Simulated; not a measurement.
Geometry relaxation, with input and output: C (part 1 of 3)

- system: C (slab, 21 atoms in the cell)
- method: DFT PBE, scalar-relativistic, plane waves, PAW, PAW set soft_1, no spin polarisation

The structure derives from a Materials Project entry. The input holds or restrains some coordinates. Forces given for the steps count only the free coordinates.

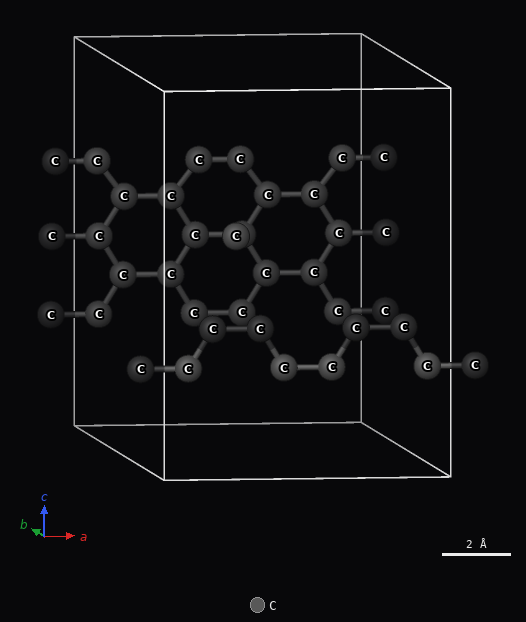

*The input geometry (ball-and-stick view of the cell of the calculation, with the vacuum cut short, seen slightly off an axis; neighbours outside the cell are drawn fainter). An atom can appear more than once, as a periodic image.*

## Results in brief

| quantity | value |
| --- | --- |
| outcome | converged under the restraints of the input |
| electrons treated | 84 |
| free energy | −5242.8482 eV |
| work function, top face | 5.31 eV |
| work function, bottom face | 6.09 eV |
| Fermi energy | −4.076 eV |
| gap on the k-point mesh | none (metallic) |
| final volume | 1491.91 Å³ |
| work function (upper face) | 5.31 eV |
| largest force (length of the vector) at the end, held atoms and coordinates included | 6.513 eV/Å |
| hardware | 4 threads of Intel Xeon (Granite Rapids), 32 GiB of memory available, shared host |
| wall time | 60 s (CPU time 3.9 min) |
| peak memory | 2.4 GiB |

The program warns: the exchange-correlation potential is rough where the density is thin.

## Input
```yaml
crystal:
  lattice:
    - [8.5436715397, 0.0, 0.0]
    - [-2.1359178849, 8.6110540261, 0.0]
    - [0.0, 0.0, 20.2788007832]
  atoms:
    - { symbol: C, position: [0.0782061927, 0.9794914374, 0.1972503228] }
    - { symbol: C, position: [0.5782061927, 0.9794914374, 0.1972503228] }
    - { symbol: C, position: [0.411539526, 0.9794914374, 0.1972503228] }
    - { symbol: C, position: [0.911539526, 0.9794914374, 0.1972503228] }
    - { symbol: C, position: [0.3230790521, 0.9589828749, 0.2574344515] }
    - { symbol: C, position: [0.8230790521, 0.9589828749, 0.2574344515] }
    - { symbol: C, position: [0.1564123854, 0.9589828749, 0.2574344515] }
    - { symbol: C, position: [0.6564123854, 0.9589828749, 0.2574344515] }
    - { symbol: C, position: [0.066902114, 0.938382821, 0.3175270363] }
    - { symbol: C, position: [0.566902114, 0.938382821, 0.3175270363] }
    - { symbol: C, position: [0.4022889475, 0.9383826198, 0.3175270428] }
    - { symbol: C, position: [0.9022889475, 0.9383826198, 0.3175270428] }
    - { symbol: C, position: [0.3111130272, 0.9176686575, 0.3778997954] }
    - { symbol: C, position: [0.8111130272, 0.9176686575, 0.3778997954] }
    - { symbol: C, position: [0.147720969, 0.9176686633, 0.3778997232] }
    - { symbol: C, position: [0.647720969, 0.9176686633, 0.3778997232] }
    - { symbol: C, position: [0.0473696781, 0.898795472, 0.4329048592] }
    - { symbol: C, position: [0.5473696781, 0.898795472, 0.4329048592] }
    - { symbol: C, position: [0.402026149, 0.898794767, 0.432905322] }
    - { symbol: C, position: [0.902026149, 0.898794767, 0.432905322] }
    - { symbol: C, position: [0.2973696781, 1.148795472, 0.3800098444] }
basis:
  ecutwfc: 420
kpoints:
  mp_grid: { grid: [4, 3, 1] }
hamiltonian:
  xc: pbe
  pseudopotentials: { kind: paw, paw: { folder: soft_1 } }
scf:
  occupations: { method: gaussian, width: 0.1 }
output:
  forces: true
  eigenvalues: true
  write_density: true
  write_potential: true
  elf: true
  volumetric_format: npy
relax:
  adjacent_minimum: "off"
  f_tol: 0.025
  max_steps: 16
  constraints:
    - { sites: [0, 1, 2, 3, 4, 5, 6, 7, 8, 9, 10, 11, 12, 13, 14, 15, 16, 17, 18, 19] }
    - { sites: [20], fix: xy }
efield:
  axis: 3
  dipole_correction: true
  ramp_width: 0.04
```

Command:
```bash
dft run input.yaml --threads 4 --pin off --max-ram 12288MiB --backend cpu --events-out ev --progress --plain --runs-dir out
```

## Output
```
Engine: dft, x86_64-unknown-linux-gnu
Pseudopotentials: kind: paw
Pseudopotential: C, paw, valence charge 4, recommended cutoff 420 eV (normal), [file]
Functional definition: PBE
  parameter kappa = 0.804
  parameter beta = 0.06672455060314922
  exchange = pbe_x(kappa = kappa, mu = beta*pi^2/3)
  correlation = pbe_c(beta = beta)
Crystal: 21 atoms, lattice volume = 1491.912 Å³
Basis set: ecut = 420 eV, 29123 PW (Γ), exchange–correlation on 120×120×288 points (8 copies of the dense FFT grid, shifted against one another)
Bands: 63, of which v1, the nominal top of the filled ones, is band 42 counted from 1 (41 counted from 0)
Symmetry: 1 space group operations
Space group: P1 (ITA 1), of the structure as read, at distance tolerance 1.1e-4 Å
k-points: 7 of 12 (time reversal used)
Non-local potential: C, projectors of the file, l = 0: 2, l = 1: 2, l = 2: 1
PAW form: soft (Blöchl's): semilocal exchange-correlation on the pseudo side does not see the compensation charge
PAW one-centre angular grid: C, 110 points (default); XC on 64 Gauss nodes
Initial density: superposition of atomic densities (neutral atoms: chi_scale 0, normalization atom)
Initial wavefunctions: pseudopotential atomic-orbital guess
Functional: x = pbe(κ = 0.804, μ = 0.2195149727645171), c = pbe(β = 0.06672455060314922)
SCF iter   1: F=—  HF=-5258.170356 eV  |F-HF|=—  |Δ(HF+E_count)|=         —  Δρ=4.90e-2  dr2=5.19e1  ethr=3.10e-3  p=0.000 e·Å  D=1.31e-7 V/Å  ΔV_dip=-0.00 eV  dr2_dipole=1.11e0  V_vac-E_F(+/−)=7.80/7.80 eV  ⟨swp⟩=12.6  Hψ=2980  notcnv=0  defer=41
efield: sawtooth ramp at fractional position 0.7951 (placed from the atoms, in the widest stretch of the axis that holds none; the zero of the levels goes with the place), width 0.0400; the density the first Hamiltonian is built on has a dipole p = 0.000 e·Å; the dipole correction subtracts the counter field D = 1.31e-7 V/Å, which shifts the + side's vacuum level by -0.00 eV against the − side's; the planar-averaged density in the ramp window peaks in size at 2.8e-7 e/Å³
preconditioner: auto → LDOS  [insulator: Δε(μ)=0.207 eV  Ē_g=12.237 eV  σ=0.100 eV  W_gap=0.85  n_scr=118 (ndim 8)  ℏωp=8.2 eV  f_vac=0.765  D(μ)=2.65/eV (n_scr^D=2)  ε∞_Penn≈1.5  β→1.0]
SCF iter   2: F=—  HF=-5279.584694 eV  |F-HF|=—  |Δ(HF+E_count)|=    2.14e1  Δρ=7.19e-2  dr2=2.23e2  ethr=3.10e-3  p=1.244 e·Å  D=1.51e-1 V/Å  ΔV_dip=-3.06 eV  dr2_dipole=1.32e1  V_vac-E_F(+/−)=3.31/6.37 eV  ⟨swp⟩=5.6  Hψ=1310  notcnv=0  defer=92  recentre
SCF iter   3: F=—  HF=-5251.704467 eV  |F-HF|=—  |Δ(HF+E_count)|=    2.79e1  Δρ=3.16e-2  dr2=4.07e1  ethr=3.10e-3  p=0.230 e·Å  D=2.80e-2 V/Å  ΔV_dip=-0.57 eV  dr2_dipole=1.72e0  V_vac-E_F(+/−)=6.07/6.63 eV  ⟨swp⟩=4.0  Hψ=1164  notcnv=0  defer=93
SCF iter   4: F=—  HF=-5243.470513 eV  |F-HF|=—  |Δ(HF+E_count)|=    8.23e0  Δρ=1.54e-2  dr2=9.19e0  ethr=3.10e-3  p=0.458 e·Å  D=5.55e-2 V/Å  ΔV_dip=-1.13 eV  dr2_dipole=3.41e-1  V_vac-E_F(+/−)=4.86/5.98 eV  ⟨swp⟩=3.7  Hψ=911  notcnv=0  defer=100
SCF iter   5: F=—  HF=-5244.194436 eV  |F-HF|=—  |Δ(HF+E_count)|=   7.24e-1  Δρ=2.10e-2  dr2=1.80e1  ethr=3.10e-3  p=0.440 e·Å  D=5.34e-2 V/Å  ΔV_dip=-1.08 eV  dr2_dipole=6.20e-1  V_vac-E_F(+/−)=5.78/6.86 eV  ⟨swp⟩=3.4  Hψ=830  notcnv=0  defer=76
SCF iter   6: F=—  HF=-5242.946873 eV  |F-HF|=—  |Δ(HF+E_count)|=    1.25e0  Δρ=8.76e-3  dr2=2.83e0  ethr=3.10e-3  p=0.361 e·Å  D=4.38e-2 V/Å  ΔV_dip=-0.89 eV  dr2_dipole=1.41e-1  V_vac-E_F(+/−)=5.37/6.26 eV  ⟨swp⟩=2.0  Hψ=553  notcnv=0  defer=84
SCF iter   7: F=—  HF=-5242.889943 eV  |F-HF|=—  |Δ(HF+E_count)|=   5.69e-2  Δρ=6.23e-3  dr2=6.11e-1  ethr=3.10e-3  p=0.326 e·Å  D=3.96e-2 V/Å  ΔV_dip=-0.80 eV  dr2_dipole=1.54e-2  V_vac-E_F(+/−)=5.34/6.14 eV  ⟨swp⟩=1.6  Hψ=401  notcnv=0  defer=82
SCF iter   8: F=—  HF=-5242.871796 eV  |F-HF|=—  |Δ(HF+E_count)|=   1.81e-2  Δρ=5.80e-3  dr2=1.15e0  ethr=7.28e-4  p=0.324 e·Å  D=3.93e-2 V/Å  ΔV_dip=-0.80 eV  dr2_dipole=6.64e-2  V_vac-E_F(+/−)=5.24/6.03 eV  ⟨swp⟩=2.0  Hψ=526  notcnv=0  defer=88
SCF iter   9: F=—  HF=-5242.864328 eV  |F-HF|=—  |Δ(HF+E_count)|=   7.47e-3  Δρ=4.61e-3  dr2=8.02e-1  ethr=7.28e-4  p=0.322 e·Å  D=3.91e-2 V/Å  ΔV_dip=-0.79 eV  dr2_dipole=4.45e-2  V_vac-E_F(+/−)=5.26/6.05 eV  ⟨swp⟩=1.0  Hψ=393  notcnv=0  defer=88
SCF iter  10: F=—  HF=-5242.862266 eV  |F-HF|=—  |Δ(HF+E_count)|=   2.06e-3  Δρ=4.24e-3  dr2=6.94e-1  ethr=7.28e-4  p=0.316 e·Å  D=3.83e-2 V/Å  ΔV_dip=-0.78 eV  dr2_dipole=3.64e-2  V_vac-E_F(+/−)=5.27/6.05 eV  ⟨swp⟩=1.0  Hψ=353  notcnv=0  defer=88
SCF iter  11: F=—  HF=-5242.848797 eV  |F-HF|=—  |Δ(HF+E_count)|=   1.35e-2  Δρ=1.46e-3  dr2=7.41e-2  ethr=7.28e-4  p=0.320 e·Å  D=3.88e-2 V/Å  ΔV_dip=-0.79 eV  dr2_dipole=5.20e-3  V_vac-E_F(+/−)=5.33/6.12 eV  ⟨swp⟩=1.0  Hψ=353  notcnv=0  defer=88
SCF iter  12: F=—  HF=-5242.847988 eV  |F-HF|=—  |Δ(HF+E_count)|=   8.09e-4  Δρ=1.16e-3  dr2=5.06e-2  ethr=8.82e-5  p=0.319 e·Å  D=3.87e-2 V/Å  ΔV_dip=-0.78 eV  dr2_dipole=3.48e-3  V_vac-E_F(+/−)=5.33/6.12 eV  ⟨swp⟩=1.0  Hψ=353  notcnv=0  defer=88
SCF iter  13: F=—  HF=-5242.846760 eV  |F-HF|=—  |Δ(HF+E_count)|=   1.23e-3  Δρ=1.32e-4  dr2=4.60e-4  ethr=6.02e-5  p=0.317 e·Å  D=3.84e-2 V/Å  ΔV_dip=-0.78 eV  dr2_dipole=5.13e-5  V_vac-E_F(+/−)=5.32/6.10 eV  ⟨swp⟩=1.0  Hψ=353  notcnv=0  defer=88
SCF iter  14: F=—  HF=-5242.846686 eV  |F-HF|=—  |Δ(HF+E_count)|=   7.41e-5  Δρ=5.92e-5  dr2=1.51e-4  ethr=5.47e-7  p=0.316 e·Å  D=3.84e-2 V/Å  ΔV_dip=-0.78 eV  dr2_dipole=2.26e-5  V_vac-E_F(+/−)=5.32/6.10 eV  ⟨swp⟩=2.0  Hψ=534  notcnv=0  defer=88
SCF iter  15: F=-5242.846675 eV  HF=-5242.846683 eV  |F-HF|=7.75e-6  |Δ(HF+E_count)|=   2.70e-6  Δρ=2.63e-5  dr2=1.29e-5  ethr=1.86e-8  p=0.316 e·Å  D=3.83e-2 V/Å  ΔV_dip=-0.78 eV  dr2_dipole=1.79e-6  V_vac-E_F(+/−)=5.33/6.10 eV  ⟨swp⟩=36.4  Hψ=5797  notcnv=0
SCF 1 converged in 15 iterations: F = -5242.846675 eV  dr2 = 1.29e-5
  greatest PAW one-centre occupation: 0.774 electrons in one spin orbital (limit 2), on the C atom at site 20 (counted from 0), in its partial waves of l = 0
relax step   1: F+E_penalty+E_count = -5242.84667520 eV  Δ(F+E_penalty+E_count) = +0.000e0 eV  max|allowed force component| = 2.709e-2 eV/Å  Δτ_max = 0.0000 Å  (15 SCF iters, dr2 threshold 1.56e-5 eV, accepted)
Initial density: handed on by an earlier stage of this run
Initial wavefunctions: those handed on with the density
iter 1 solved again at ethr=1.10e-6 eV; its pass at ethr=3.10e-3 eV (dr2=9.28e-4 eV) is discarded
SCF iter   1: F=—  HF=-5242.847137 eV  |F-HF|=—  |Δ(HF+E_count)|=         —  Δρ=2.42e-4  dr2=9.16e-4  ethr=1.10e-6  p=0.316 e·Å  D=3.83e-2 V/Å  ΔV_dip=-0.78 eV  dr2_dipole=2.14e-5  V_vac-E_F(+/−)=5.32/6.10 eV  ⟨swp⟩=1.0  Hψ=1078  notcnv=0  defer=40
efield: sawtooth ramp at fractional position 0.7951 (handed on by an earlier solve), width 0.0400; the density the first Hamiltonian is built on has a dipole p = 0.316 e·Å; the dipole correction subtracts the counter field D = 3.83e-2 V/Å, which shifts the + side's vacuum level by -0.78 eV against the − side's; the planar-averaged density in the ramp window peaks in size at 4.6e-7 e/Å³
preconditioner: auto → LDOS  [metal: Δε(μ)=0.019 eV  Ē_g=11.800 eV  σ=0.100 eV  W_gap=0.10  n_scr=118 (ndim 8)  ℏωp=8.8 eV  f_vac=0.785  D(μ)=21.47/eV (n_scr^D=110)  β→1.0]
SCF iter   2: F=—  HF=-5242.847087 eV  |F-HF|=—  |Δ(HF+E_count)|=   4.98e-5  Δρ=1.93e-4  dr2=2.77e-4  ethr=1.09e-6  p=0.316 e·Å  D=3.83e-2 V/Å  ΔV_dip=-0.78 eV  dr2_dipole=1.93e-7  V_vac-E_F(+/−)=5.32/6.10 eV  ⟨swp⟩=2.0  Hψ=360  notcnv=0  defer=40
SCF iter   3: F=—  HF=-5242.847100 eV  |F-HF|=—  |Δ(HF+E_count)|=   1.34e-5  Δρ=9.98e-5  dr2=1.06e-4  ethr=3.29e-7  p=0.316 e·Å  D=3.83e-2 V/Å  ΔV_dip=-0.78 eV  dr2_dipole=6.06e-7  V_vac-E_F(+/−)=5.32/6.10 eV  ⟨swp⟩=2.0  Hψ=544  notcnv=0  defer=40
SCF iter   4: F=—  HF=-5242.847103 eV  |F-HF|=—  |Δ(HF+E_count)|=   2.20e-6  Δρ=3.15e-5  dr2=1.82e-5  ethr=1.26e-7  p=0.316 e·Å  D=3.83e-2 V/Å  ΔV_dip=-0.78 eV  dr2_dipole=1.11e-7  V_vac-E_F(+/−)=5.32/6.10 eV  ⟨swp⟩=1.0  Hψ=353  notcnv=0  defer=40
SCF iter   5: F=—  HF=-5242.847057 eV  |F-HF|=—  |Δ(HF+E_count)|=   4.53e-5  Δρ=7.88e-6  dr2=1.37e-6  ethr=2.16e-8  p=0.316 e·Å  D=3.83e-2 V/Å  ΔV_dip=-0.78 eV  dr2_dipole=3.37e-8  V_vac-E_F(+/−)=5.32/6.10 eV  ⟨swp⟩=1.0  Hψ=353  notcnv=0  defer=40
SCF iter   6: F=—  HF=-5242.847059 eV  |F-HF|=—  |Δ(HF+E_count)|=   1.60e-6  Δρ=3.16e-6  dr2=3.06e-7  ethr=1.63e-9  p=0.316 e·Å  D=3.83e-2 V/Å  ΔV_dip=-0.78 eV  dr2_dipole=4.15e-9  V_vac-E_F(+/−)=5.32/6.10 eV  ⟨swp⟩=2.3  Hψ=473  notcnv=0  defer=40
SCF iter   7: F=-5242.847059 eV  HF=-5242.847059 eV  |F-HF|=1.42e-7  |Δ(HF+E_count)|=   2.70e-7  Δρ=1.19e-6  dr2=6.23e-8  ethr=1.19e-10  p=0.316 e·Å  D=3.83e-2 V/Å  ΔV_dip=-0.78 eV  dr2_dipole=6.50e-9  V_vac-E_F(+/−)=5.32/6.10 eV  ⟨swp⟩=19.4  Hψ=3305  notcnv=0
SCF 2 converged in 7 iterations: F = -5242.847059 eV  dr2 = 6.23e-8
relax step   2: F+E_penalty+E_count = -5242.84705935 eV  Δ(F+E_penalty+E_count) = -3.841e-4 eV  max|allowed force component| = 2.460e-2 eV/Å  Δτ_max = 0.0145 Å  (7 SCF iters, accepted)
```
